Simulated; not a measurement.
# Unfolded bands of Ba₃Ta₂CdO₉

Ba₃Ta₂CdO₉, trigonal, space group P3̄m1 (No. 164); a = 5.952 Å and c = 7.365 Å. Its primitive cell is three times as large as that of a simpler lattice with five atoms a cell, if the elements that take turns on its sites are counted as one. Left: every level that holds over 1.5 % of a small-cell state at that k, drawn alike. Right: the same levels with an area in proportion to that share. Taken from an r²SCAN calculation by the program (a plane-wave cutoff of 500 eV and 6 × 6 × 4 k-points). Zero is the highest filled state on the path. Labels are those of the small cell's zone, taken as ideal.

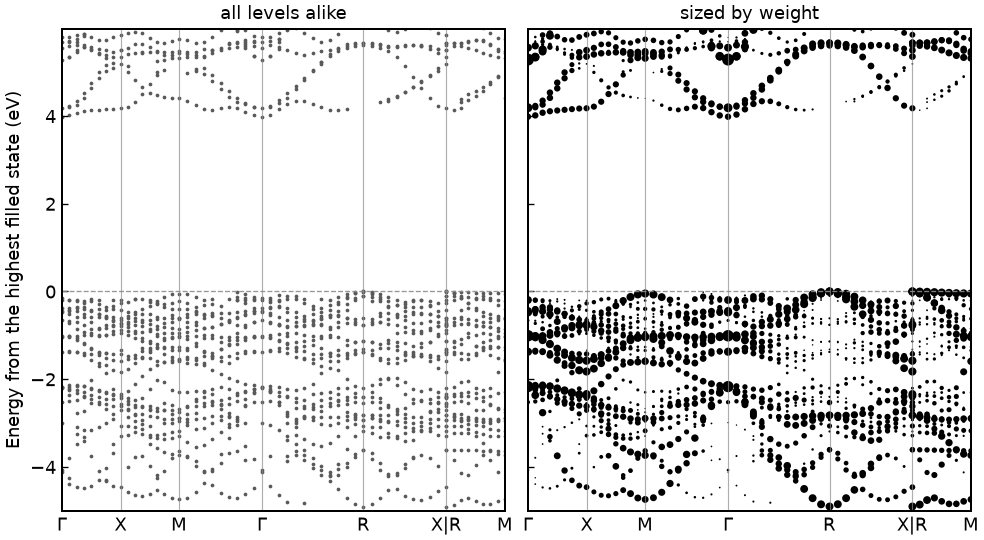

Levels that hold at least 0.8 of a state, those at one energy counted together, carry 22 % of the filled weight down to −5.0 eV, fragments under one half 42 %. Some bands run through, others break up into pieces. Deeper bands aren't counted, and may be mixed less or more. The gap on this path is 3.98 eV.

Gaps from this functional are too small as a rule. At this cell the functional itself gives a pressure of −5 GPa. The run has no spin–orbit coupling, which matters for Ta. The structure is taken as given: this run doesn't tell whether it is the form that the compound takes at room conditions.

The run (SCF, states at listed k-points, bands and DOS, r2SCAN, Ba3Ta2CdO9, 15 atoms, k-mesh 6×6×4, cutoff 500 eV, dense mesh 6×6×6) took 54 s on 4 threads of Intel Xeon Platinum 8259CL at 2.50GHz (Skylake/Cascade Lake), shared host.
